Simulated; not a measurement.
# G0W0 on several functionals: PbI2 (P6_3mc)

One-shot GW is not self-consistent; how far does the start matter for PbI2 (P6_3mc)?

Method: G0W0 on several functionals, plane waves, PAW.

In doubt: masses and optical values from hybrid runs of this build are listed as unsure (steps 3, 4), which bears on the screening that GW takes from such a start.

### Step 1. The structure

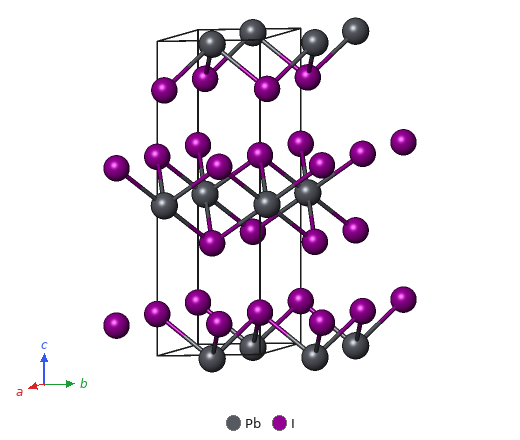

Start, viewed slightly off an axis; lead dark grey, iodine purple. 2×2×1 cells are drawn. Bonds to atoms that aren't drawn are left out. Some periodic images of atoms are drawn too.

The cell and positions come from the Crystallography Open Database and are kept as given unless a step says otherwise. This is not the form that PbI2 usually takes at ambient conditions. Spin-orbit coupling is left out unless a step names it. The default PAW set here is soft_2. Its files were made with PBE.

### Step 2. G0W0 on LDA

Now the one-shot GW correction: screening in the RPA, then the self-energy of the levels asked for.

This step: G0W0 on LDA, plane waves, PAW.

Contents of input.yaml:

```yaml
crystal:
  lattice:
    - [4.557, 0.0, 0.0]
    - [-2.2785, 3.946477765, 0.0]
    - [0.0, 0.0, 13.958]
  atoms:
    - { symbol: Pb, position: [0.3333333333, 0.6666666667, 0.0] }
    - { symbol: Pb, position: [0.6666666667, 0.3333333333, 0.5] }
    - { symbol: I, position: [0.3333333333, 0.6666666667, 0.367] }
    - { symbol: I, position: [0.6666666667, 0.3333333333, 0.867] }
    - { symbol: I, position: [0.0, 0.0, 0.633] }
    - { symbol: I, position: [0.0, 0.0, 0.133] }
kpoints:
  mp_grid: { grid: [6, 6, 2] }
hamiltonian:
  xc: lda
scf:
  occupations: { method: fixed }
gw:
  n_empty_bands: 1263
  ecut_chi: 170.0
  qp_bands: [v2, c2]
  qp_kpoints: band_edges
  screening: { model: contour_deformation }
```

Launch:

```bash
$ dft run input.yaml --threads 3 --pin off --max-ram 64512MiB --backend cuda --events-out ev --progress --plain --runs-dir out --devices 1 --max-vram 24GiB  # rebuilt from the run's record
```

Numbers of over 12 decimals in the logs are rounded to 6 here.

Log:

```text
GPUs: using 1 of 1 available (devices: 1).
Engine: dft, x86_64-unknown-linux-gnu
Pseudopotentials: kind: paw
Pseudopotential: Pb, paw, valence charge 14, recommended cutoff 420 eV (normal), Pb.paw
Pseudopotential: I, paw, valence charge 17, recommended cutoff 420 eV (normal), I.paw
Functional definition: SPW92
  exchange = slater_x
  correlation = pw_c
device memory: the entry about to start is reckoned to put 4.1 GiB on a device that reports 57.4 GiB free (of which the cap on the GPU budget leaves the run 24.0 GiB)
GPU FFT provider: cuFFT
GPU libraries: cuBLAS 13.8.2, cuFFT 12.4.0, cuSOLVER 12.3.4
Crystal: 6 atoms, lattice volume = 251.022 Å³
Basis set: ecut = 420 eV, 4937 PW (Γ)
Bands: 58, of which v1, the nominal top of the filled ones, is band 48 counted from 1 (47 counted from 0)
Symmetry: 12 space group operations
Space group: P63mc (ITA 186), of the structure as read, at distance tolerance 6.3e-5 Å
k-points: 14 of 72
Non-local potential: Pb, projectors of the file, l = 0: 2, l = 1: 2, l = 2: 2, l = 3: 2
Non-local potential: I, projectors of the file, l = 0: 2, l = 1: 2, l = 2: 2, l = 3: 2
PAW form: soft (Blöchl's): semilocal exchange-correlation on the pseudo side does not see the compensation charge
PAW frozen core: Pb, regenerated for the run's functional, and the local potential with it (the file was generated under x = pbe(κ = 0.804, μ = 0.219515), c = pbe(β = 0.066725))
PAW frozen core: I, regenerated for the run's functional, and the local potential with it (the file was generated under x = pbe(κ = 0.804, μ = 0.219515), c = pbe(β = 0.066725))
PAW one-centre angular grid: Pb, 590 points (default); XC on 64 Gauss nodes
PAW one-centre angular grid: I, 590 points (default); XC on 64 Gauss nodes
Initial density: superposition of atomic densities (neutral atoms: chi_scale 0, normalization atom), corrected by the library's trained network
Initial wavefunctions: pseudopotential atomic-orbital guess
GPU buffer pool allocated for 98304 grid points (all kernels)
GPU transforms: local potential and band sums: pruned to the plane-wave sphere, on 30×32×96
Functional: x = slater, c = lda
SCF iter   1: F=—  HF=-52631.618326 eV  |F-HF|=—  |Δ(HF+E_count)|=         —  Δρ=4.04e-3  dr2=3.33e-2  ethr=1.77e-3  ⟨swp⟩=5.0  Hψ=2776  notcnv=0  defer=106
preconditioner: auto → Resta (q_TF=auto, 2.324 Å⁻¹)  ε∞=2.7  [insulator: Δε(μ)=1.998 eV  Ē_g=13.300 eV  n_scr=52 (ndim 8)  ℏωp=17.5 eV  f_vac=0.120  ε∞_Penn≈2.7]
SCF iter   2: F=—  HF=-52631.607840 eV  |F-HF|=—  |Δ(HF+E_count)|=   1.05e-2  Δρ=2.17e-3  dr2=6.17e-3  ethr=3.47e-5  ⟨swp⟩=3.1  Hψ=1285  notcnv=0  defer=111
SCF iter   3: F=—  HF=-52631.606995 eV  |F-HF|=—  |Δ(HF+E_count)|=   8.45e-4  Δρ=3.63e-4  dr2=3.14e-4  ethr=6.43e-6  ⟨swp⟩=2.0  Hψ=1183  notcnv=0  defer=111
SCF iter   4: F=—  HF=-52631.606965 eV  |F-HF|=—  |Δ(HF+E_count)|=   3.06e-5  Δρ=1.03e-4  dr2=3.40e-5  ethr=3.28e-7  ⟨swp⟩=2.0  Hψ=1434  notcnv=0  defer=111
SCF iter   5: F=—  HF=-52631.606970 eV  |F-HF|=—  |Δ(HF+E_count)|=   5.77e-6  Δρ=2.31e-5  dr2=1.85e-6  ethr=3.54e-8  ⟨swp⟩=2.0  Hψ=950  notcnv=0  defer=108
SCF iter   6: F=—  HF=-52631.606971 eV  |F-HF|=—  |Δ(HF+E_count)|=   8.09e-7  Δρ=7.68e-6  dr2=2.52e-7  ethr=1.93e-9  ⟨swp⟩=2.0  Hψ=1434  notcnv=0  defer=108
SCF iter   7: F=-52631.606971 eV  HF=-52631.606971 eV  |F-HF|=1.08e-8  |Δ(HF+E_count)|=   9.20e-8  Δρ=2.34e-6  dr2=3.31e-8  ethr=1.04e-10  ⟨swp⟩=15.6  Hψ=3884  notcnv=0
SCF 1 converged in 7 iterations: F = -52631.606971 eV  dr2 = 3.31e-8
  greatest PAW one-centre occupation: 1.000 electrons in one spin orbital (limit 2), on the I atom at site 3 (counted from 0), in its partial waves of l = 2
device memory: the entry about to start is reckoned to put 5.1 GiB (of the 5.2 GiB reckoned in all, the device holds 0.1 GiB already) on a device that reports 57.3 GiB free (of which the cap on the GPU budget leaves the run 23.9 GiB)
NSCF: frozen V_eff on 14 k-points
the band table was solved once the SCF had ended and its energy, with any forces and stress, was formed, with the checks that follow a solve (3513 applications of the Hamiltonian). They found nothing against the state; the energy, forces and stress were not computed again (output.eigenvalues in the input reference)
device memory: the entry about to start is reckoned to put 20.6 GiB on a device that reports 57.4 GiB free (of which the cap on the GPU budget leaves the run 24.0 GiB)
NSCF: frozen V_eff on 14 k-points
G₀W₀ screening: q 1/14
[... further progress lines ...]
SCF converged after 7 iterations
Free energy (F): -52631.606971 eV
Harris-Foulkes:  -52631.606971 eV  (|F-HF|=1.08e-8)
Internal energy: -52631.606971 eV  (E = F + TS)
E sigma→0 (E₀):  -52631.606971 eV
Fermi energy:    4.856360 eV
--- Per-component energies (eV) ---
  E_band       = -1769.562935
  E_kinetic    = 1332.462810
  E_local      = -11014.980916  (includes V_loc(G=0)·N_el)
  E_nonlocal   = 363.953877
  E_hartree    = 5335.234576
  E_xc         = -947.654491
  E_vxc        = -781.472554  (∫ρ·V_xc dr)
  E_paw        = -38837.951333  (= ΣΔE_a)
  E_vpaw       = -2340.004232  (= ΣTr[D̂ρ^β])
  E_aug_tail   = 0.000309  (compensation charges beyond the density's cutoff)
  E_ewald      = -8865.641237
  E_core_change = 2.969433  (= ΣΔE_core)
  E_smearing   = -0.000000  (= −TS)
  E_closure    = -0.000000  (closes the sum)
  Σ components = -52631.606971   (vs F -52631.606971, Δ=0.00e0)
--- Band table (eV; the first three rows and the last of 14) ---
  k-point 0: bands = [... 44 lower, 4.1120, 4.1157, 4.1157, 4.8564, 6.8877, 7.1381, 7.9427, 7.9427, ... 6 higher]
  k-point 1: bands = [... 44 lower, 4.0476, 4.0476, 4.5634, 4.5634, 7.0138, 7.0138, 7.9916, 7.9916, ... 6 higher]
  k-point 2: bands = [... 44 lower, 4.1730, 4.2325, 4.5185, 4.6826, 7.3646, 7.6644, 8.0634, 8.1708, ... 6 higher]
  k-point 13: bands = [... 44 lower, 3.6816, 3.6816, 4.4486, 4.4486, 8.4663, 8.4663, 8.5255, 8.5255, ... 6 higher]
--- G₀W₀: contour deformation, 7 samples at zero and on the imaginary axis and 2 off it, 72 q-points, 1263 empty bands' worth ---
  eigenvalues of the whole cell's RPA ε∞ on this k-mesh (on a slab, of 1 + 4πα/V) = 4.9066, 6.6079, 6.6079; static W/v taken at q = 0 is 0.164212
  bands read: the sum over 1311 bands ends inside a degenerate multiplet in 7 slots, whose members it reads at an even weight; the widest, k=1: bands 1311 to 1312 (counted from 1) at 1/2 each
  gw.qp_kpoints: band_edges: 14 of 14 stored k-points solved, in 1 pass; an edge of the gap read off the rows below is read off those points alone
    ik  band        ε_KS         Σx   Σc(E_QP)       V_xc       Z   E_QP_lin       E_QP  E_QP is
     0    47      4.1157   -17.4613     1.6788   -15.0299  0.7469     3.3508     3.3631  root
     0    48      4.8564   -17.2910     0.9312   -15.7101  0.7634     4.1997     4.2067  root
     0    49      6.8877    -7.5313    -3.5656   -11.5434  0.7952     7.3369     7.3343  root
     0    50      7.1381    -7.6717    -3.5340   -11.6171  0.7905     7.5518     7.5495  root
     1    47      4.5634   -17.1061     1.1085   -15.3452  0.7584     3.9034     3.9111  root
     1    48      4.5634   -17.1061     1.1085   -15.3452  0.7584     3.9034     3.9111  root
     1    49      7.0138    -7.6404    -3.5365   -11.6002  0.7929     7.4393     7.4369  root
     1    50      7.0138    -7.6404    -3.5365   -11.6002  0.7929     7.4393     7.4369  root
     2    47      4.5185   -17.0996     1.1640   -15.2591  0.7574     3.8336     3.8422  root
     2    48      4.6826   -17.2721     1.0924   -15.5106  0.7594     4.0055     4.0135  root
     2    49      7.3646    -7.7921    -3.6049   -11.8492  0.7903     7.8196     7.8167  root
     2    50      7.6644    -8.2547    -3.6483   -12.3413  0.7833     8.1055     8.1026  root
     3    47      4.6274   -17.1741     1.1170   -15.3855  0.7588     3.9476     3.9558  root
     3    48      4.6274   -17.1741     1.1170   -15.3855  0.7588     3.9476     3.9558  root
     3    49      7.5179    -8.1534    -3.6117   -12.2073  0.7867     7.9630     7.9601  root
     3    50      7.5179    -8.1534    -3.6117   -12.2073  0.7867     7.9630     7.9601  root
     4    47      4.2282   -17.1368     1.5024   -14.9115  0.7498     3.4943     3.5054  root
     4    48      4.4707   -16.7294     1.1194   -14.9370  0.7587     3.7892     3.7976  root
     4    49      7.4614    -8.0131    -3.5714   -12.0174  0.7894     7.8970     7.8944  root
     4    50      7.9895    -8.3521    -3.6923   -12.4863  0.7805     8.4345     8.4314  root
     5    47      4.3128   -16.8393     1.2782   -14.8660  0.7546     3.6081     3.6178  root
     5    48      4.3128   -16.8393     1.2782   -14.8660  0.7546     3.6081     3.6178  root
     5    49      7.7390    -8.2006    -3.6278   -12.2627  0.7849     8.1761     8.1733  root
     5    50      7.7390    -8.2006    -3.6278   -12.2627  0.7849     8.1761     8.1733  root
[...]
12    47      4.5892   -17.2599     1.2064   -15.3605  0.7571     3.8872     3.8962  root
    12    48      4.5892   -17.2599     1.2064   -15.3605  0.7571     3.8872     3.8962  root
    12    49      8.0491    -8.1228    -3.6628   -12.2412  0.7828     8.5079     8.5047  root
    12    50      8.3677    -8.3938    -3.7536   -12.6116  0.7774     8.8356     8.8319  root
    13    47      4.4486   -16.8651     1.1917   -14.9900  0.7568     3.7562     3.7652  root
    13    48      4.4486   -16.8651     1.1917   -14.9900  0.7568     3.7562     3.7652  root
    13    49      8.4663    -8.7450    -3.7678   -12.9686  0.7752     8.9257     8.9221  root
    13    50      8.4663    -8.7450    -3.7678   -12.9686  0.7752     8.9257     8.9221  root
```

Run time: 2.4 min. Hardware: 1 × NVIDIA H100 80GB HBM3 (shared by 3 runs) with 3 threads of AMD EPYC 7R13 (Zen 3), shared host; peak memory 6.9 GiB.

Reading the cycles: dr2 is the Hartree energy of the density residual (eV), the measure of convergence; HF is the Harris–Foulkes estimate of the energy, which meets the free energy F at convergence.

Numbers from this step:

* bands summed: 1311
* RPA ε∞ on this mesh (eigenvalues): 4.907, 6.608, 6.608
* plane waves in the screening matrix: 1265
* q-points in the mesh: 72
* G0W0 gap on the mesh: 3.128 eV
* k of the valence top: 0, 0, 0
* k of the conduction bottom: 0, 0, 0
* starting gap on the mesh: 2.031 eV
* Z at the valence top: 0.7634
* Z at the conduction bottom: 0.7952
* least direct G0W0 gap on the computed points: 3.128 eV

The gap on the mesh goes from 2.03 eV to 3.13 eV, a correction of +1.10 eV. Between the two edge states, bare exchange in place of the xc potential would open the gap by 5.59 eV, and correlation takes back 4.50 eV.

### Step 3. G0W0 on HSE06

One-shot GW remembers its start. Another functional's orbitals and levels show by how much.

This step: G0W0 on HSE06, plane waves, PAW.

input.yaml, as its differences from that of step 2:

```diff
@@ -15,3 +15,3 @@
 hamiltonian:
-  xc: lda
+  xc: hse06
 scf:
```

Log:

```text
GPUs: using 1 of 1 available (devices: 1).
[...]
davidson cushion auto → on  (no smearing: the cushion is to keep the highest requested band from converging to the state above it; pin scf.eigensolver.cushion to override)
[...]
GPU FFT provider: cuFFT
GPU libraries: cuBLAS 13.8.2, cuFFT 12.4.0, cuSOLVER 12.3.4
Crystal: 6 atoms, lattice volume = 251.022 Å³
Basis set: ecut = 420 eV, 4937 PW (Γ)
Bands: 58, of which v1, the nominal top of the filled ones, is band 48 counted from 1 (47 counted from 0)
[... 1 set-up line as in the run before ...]
[...]
k-points: 14 of 72
[...]
GPU buffer pool allocated for 98304 grid points (all kernels)
[...]
SCF iter   1: F=—  HF=-53868.365707 eV  |F-HF|=—  |Δ(HF+E_count)|=         —  Δρ=6.66e-4  dr2=1.56e-3  ethr=1.77e-3  ⟨swp⟩=13.4  Hψ=3667  notcnv=0
[...]
SCF iter   3: F=-53868.368242 eV  HF=-53868.368085 eV  |F-HF|=1.57e-4  |Δ(HF+E_count)|=   8.69e-6  Δρ=2.01e-4  dr2=6.55e-5  ethr=6.83e-8  ⟨swp⟩=2.7  Hψ=3963  notcnv=0
SCF 1 stopped early in 3 iterations: F = -53868.368242 eV  dr2 = 6.55e-5
[...]
GPU FFT provider: cuFFT
GPU libraries: cuBLAS 13.8.2, cuFFT 12.4.0, cuSOLVER 12.3.4
[...]
GPU buffer pool allocated for 98304 grid points (all kernels)
[...]
Free energy (F): -53894.466419 eV
Frozen-core exchange: fock
[...]
Internal energy: -53894.466419 eV  (E = F + TS)
E sigma→0 (E₀):  -53894.466419 eV
Fermi energy:    4.682188 eV
[...]
--- Band table (eV; the first three rows and the last of 14) ---
  k-point 0: bands = [... 44 lower, 3.7294, 3.7294, 3.7805, 4.6822, 7.5959, 7.7951, 8.5700, 8.5700]
  k-point 1: bands = [... 44 lower, 3.6606, 3.6606, 4.3651, 4.3651, 7.6931, 7.6931, 8.6210, 8.6210]
  k-point 2: bands = [... 44 lower, 3.7931, 3.8786, 4.3140, 4.4860, 8.0523, 8.3301, 8.7411, 8.8095]
  k-point 13: bands = [... 44 lower, 3.3012, 3.3012, 4.2528, 4.2528, 9.1463, 9.1463, 9.2118, 9.2118]
  guard bands above this table: 6 of the run's 58 bands. The solve was not asked for them (output.publish_guard_bands: true or output.eigenvalues: true publishes all)
[...]
0    47      3.7805   -17.3172     1.5207   -15.2494  0.7757     3.2285     3.2333  root
     0    48      4.6822   -17.3404     0.8233   -15.9103  0.7945     4.0709     4.0754  root
     0    49      7.5959    -7.2218    -3.4226   -10.6581  0.8197     7.6096     7.6096  root
     0    50      7.7951    -7.2438    -3.3987   -10.6629  0.8170     7.8155     7.8155  root
     1    47      4.3651   -17.2090     0.9808   -15.6312  0.7903     3.7634     3.7681  root
     1    48      4.3651   -17.2090     0.9808   -15.6312  0.7903     3.7634     3.7681  root
     1    49      7.6931    -7.2433    -3.4049   -10.6635  0.8185     7.7084     7.7084  root
     1    50      7.6931    -7.2433    -3.4049   -10.6635  0.8185     7.7084     7.7084  root
[...]
13    47      4.2528   -16.9787     1.0488   -15.3072  0.7890     3.6248     3.6301  root
    13    48      4.2528   -16.9787     1.0488   -15.3072  0.7890     3.6248     3.6301  root
    13    49      9.1463    -8.3364    -3.5514   -11.9628  0.8046     9.2214     9.2213  root
    13    50      9.1463    -8.3364    -3.5514   -11.9628  0.8046     9.2214     9.2213  root
```

The job ended after 7.6 min (1 × NVIDIA H100 80GB HBM3 (shared by 3 runs) with 3 threads; peak memory 7.4 GiB).

This step gave:

* bands summed: 1311
* RPA ε∞ on this mesh (eigenvalues): 3.994, 5.072, 5.072
* plane waves in the screening matrix: 1265
* q-points in the mesh: 72
* G0W0 gap on the mesh: 3.534 eV
* k of the valence top: 0, 0, 0
* k of the conduction bottom: 0, 0, 0
* starting gap on the mesh: 2.914 eV
* Z at the valence top: 0.7945
* Z at the conduction bottom: 0.8197
* least direct G0W0 gap on the computed points: 3.534 eV

Against the run with 6×6×2 mesh, 1263 empty bands, screening to 170 eV on LDA, the gap moves by +0.41 eV, while the start moved by +0.88 eV.

### Step 4. G0W0 on PBE0

This step: G0W0 on PBE0, plane waves, PAW.

input.yaml, as its differences from that of step 3:

```diff
@@ -15,3 +15,3 @@
 hamiltonian:
-  xc: hse06
+  xc: pbe0
 scf:
```

Log:

```text
GPUs: using 1 of 1 available (devices: 1).
[...]
GPU FFT provider: cuFFT
GPU libraries: cuBLAS 13.8.2, cuFFT 12.4.0, cuSOLVER 12.3.4
Crystal: 6 atoms, lattice volume = 251.022 Å³
Basis set: ecut = 420 eV, 4937 PW (Γ)
Bands: 58, of which v1, the nominal top of the filled ones, is band 48 counted from 1 (47 counted from 0)
[... 1 set-up line as in the run before ...]
[...]
k-points: 14 of 72
[...]
1    49      8.0047    -7.2127    -3.3195   -10.3235  0.8313     7.7963     7.7959  root
     1    50      8.0047    -7.2127    -3.3195   -10.3235  0.8313     7.7963     7.7959  root
[...]
13    47      3.9031   -16.9873     0.9436   -15.6557  0.8045     3.5135     3.5152  root
    13    48      3.9031   -16.9873     0.9436   -15.6557  0.8045     3.5135     3.5152  root
    13    49      9.4901    -8.2937    -3.4488   -11.5738  0.8190     9.3217     9.3213  root
    13    50      9.4901    -8.2937    -3.4488   -11.5738  0.8190     9.3217     9.3213  root
[key lines of the parts left out:]
Free energy (F): -53884.811073 eV
Fermi energy:    4.353922 eV
```

Run time: 5.6 min. Hardware: 1 × NVIDIA H100 80GB HBM3 (shared by 3 runs) with 3 threads; peak memory 7.4 GiB.

This step gave:

```yaml
bands_summed: 1311
rpa_eps_infinity_on_this_mesh_eigenvalues: 3.728, 4.614, 4.614
plane_waves_in_the_screening_matrix: 1265
g0w0_gap_on_the_mesh: 3.728 eV
k_of_the_valence_top: 0, 0, 0
k_of_the_conduction_bottom: 0, 0, 0
starting_gap_on_the_mesh: 3.550 eV
least_direct_g0w0_gap_on_the_computed_points: 3.728 eV
```

Against the run with 6×6×2 mesh, 1263 empty bands, screening to 170 eV on HSE06, the gap moves by +0.19 eV, while the start moved by +0.64 eV.

### Step 5. The starts together

All on the 6×6×2 mesh with 1263 empty bands and screening to 170 eV. Times are wall times on 1 × NVIDIA H100 80GB HBM3 (shared by 3 runs) with 3 threads of AMD EPYC 7R13 (Zen 3), shared host, good to a factor of about two.

| start | starting gap (eV) | shift (eV) | G0W0 gap (eV) | RPA ε∞ (harmonic mean) | Z (valence, conduction) | time |
| --- | --- | --- | --- | --- | --- | --- |
| LDA | 2.03 | +1.10 | 3.13 | 5.92 | 0.76, 0.80 | 2.4 min |
| HSE06 | 2.91 | +0.62 | 3.53 | 4.65 | 0.79, 0.82 | 7.6 min |
| PBE0 | 3.55 | +0.18 | 3.73 | 4.28 | 0.81, 0.83 | 5.6 min |

The parts of the quasiparticle energy at the two band edges (eV; QP = start + Σx + Σc − Vxc):

| run | edge | start | Σx | Σc | Vxc | Z | QP |
| --- | --- | --- | --- | --- | --- | --- | --- |
| LDA | valence top | 4.86 | -17.29 | 0.93 | -15.71 | 0.76 | 4.21 |
| LDA | conduction bottom | 6.89 | -7.53 | -3.57 | -11.54 | 0.80 | 7.33 |
| HSE06 | valence top | 4.68 | -17.34 | 0.82 | -15.91 | 0.79 | 4.08 |
| HSE06 | conduction bottom | 7.60 | -7.22 | -3.42 | -10.66 | 0.82 | 7.61 |
| PBE0 | valence top | 4.35 | -17.35 | 0.73 | -16.23 | 0.81 | 3.97 |
| PBE0 | conduction bottom | 7.90 | -7.20 | -3.34 | -10.33 | 0.83 | 7.70 |

For a hybrid start, Vxc holds its share of exact exchange.

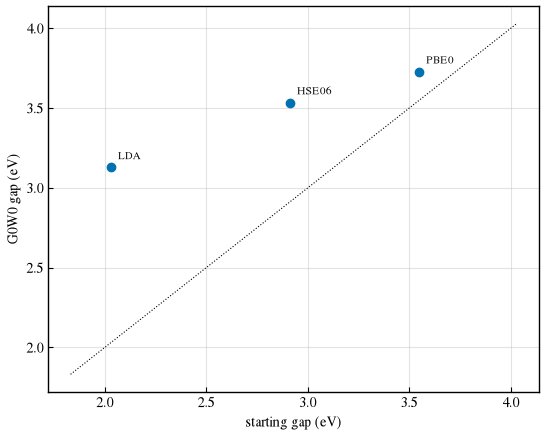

G0W0 gap against starting gap; on the dotted line the correction would vanish.

### Step 6. Outcome

| Item | Value |
| --- | --- |
| G0W0@LDA | 3.13 eV (start 2.03 eV) |
| G0W0@HSE06 | 3.53 eV (start 2.91 eV) |
| G0W0@PBE0 | 3.73 eV (start 3.55 eV) |
| known limits | not at the basis limit; no spin-orbit coupling |

In words: The starting gaps span 1.52 eV and the G0W0 gaps 0.60 eV. Between LDA and PBE0, 0.60 eV of the 1.52 eV survives, 40 %. PBE0 screens less than LDA (ε∞ 4.28 against 5.92). Of the 0.60 eV by which its G0W0 gap is higher, the correlation part gives +0.43 eV, and exchange with the one-particle terms, which follow the orbitals, +0.17 eV. The smallest correction, +0.18 eV, is on PBE0, the start nearest to reproducing itself. Bands and cutoff are finite, so the gap is not at the basis limit. The miss can reach some tenths of an eV and take either sign; the mesh is an error of its own. Where an edge is built on 6p states of lead, bismuth or thallium, scalar-relativistic gaps usually stand too wide, by a few tenths to over one eV. The many-body steps are scalar-relativistic: spin-orbit coupling is not in them.

[Paths, hosts, dates, memory and timing lines, banners, echoed tables and standing remarks are left out of the program output.]

[Logs are printed without paths, hosts, clocks, repeated set-up lines and the standing remarks that a program may print on its own settings, such as how far it seeks lower states.]

[Runs of the session that timed out or met a known fault of the program may be left out.]

[Cells called generated may have been cut or substituted from an entry of the Crystallography Open Database or the Materials Project.]

[Hosts, paths, dates, database ids (printed as entryN), source tags and the programs' standing remarks are cut or masked in the printed files.]
